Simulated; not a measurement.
# Reflection and absorption of SrLi₂SnS₄

SrLi₂SnS₄, tetragonal, space group I4̄2m (No. 121); a = 6.659 Å and c = 7.918 Å. The response was computed with LDA, for independent particles, on a mesh of 6 × 6 × 6 k-points, with Gaussian lines of 0.17 eV full width. The curves follow from the dielectric function for the field along the optic axis.

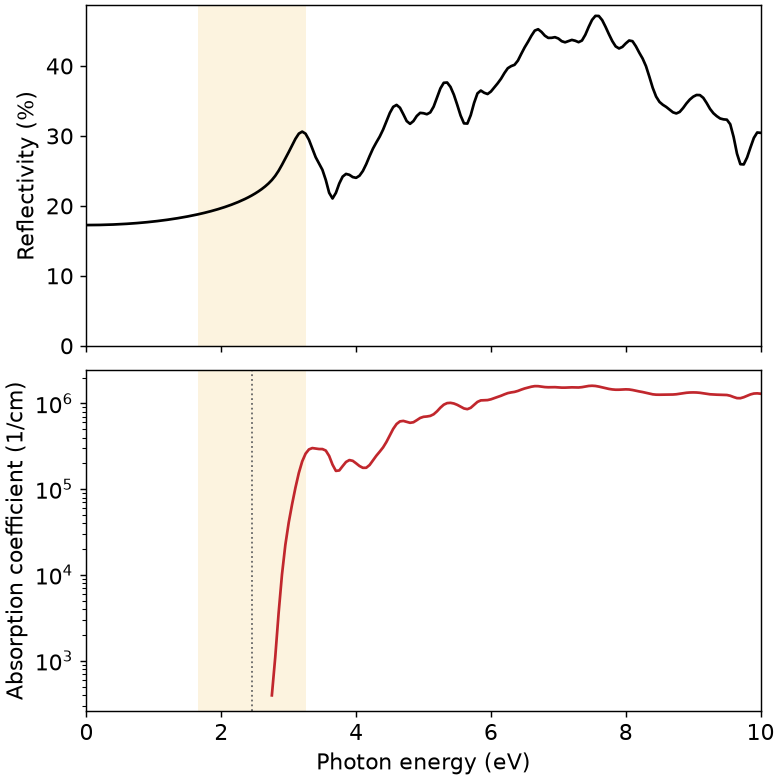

At normal incidence a surface in air reflects 19.7 % of light of 2.0 eV. The dotted line marks the smallest vertical gap on the mesh, 2.46 eV. The absorption curve is drawn from 2.7 eV on, since nearer the gap the width of the lines shapes it. At 3.5 eV the coefficient is 290000 per cm, so the intensity falls to 1/e within 34.0 nm. Visible light is shaded.

Small bumps, above all near the onset, can be left over from the k-mesh. Excitons are missing, so measured absorption is stronger near its onset. Local fields are left out too. LDA as a rule gives too small a gap, so direct absorption probably starts at a higher energy in the real crystal. Spin–orbit coupling, sizeable for Sn, isn't included.

Measured cost: 2.3 min on 4 threads of Intel Xeon at 2.50GHz (Skylake/Cascade Lake), shared host (SCF and optical response, LDA, SrLi2SnS4, 8 atoms, k-mesh 5×5×5, cutoff 420 eV, dense mesh 6×6×6).
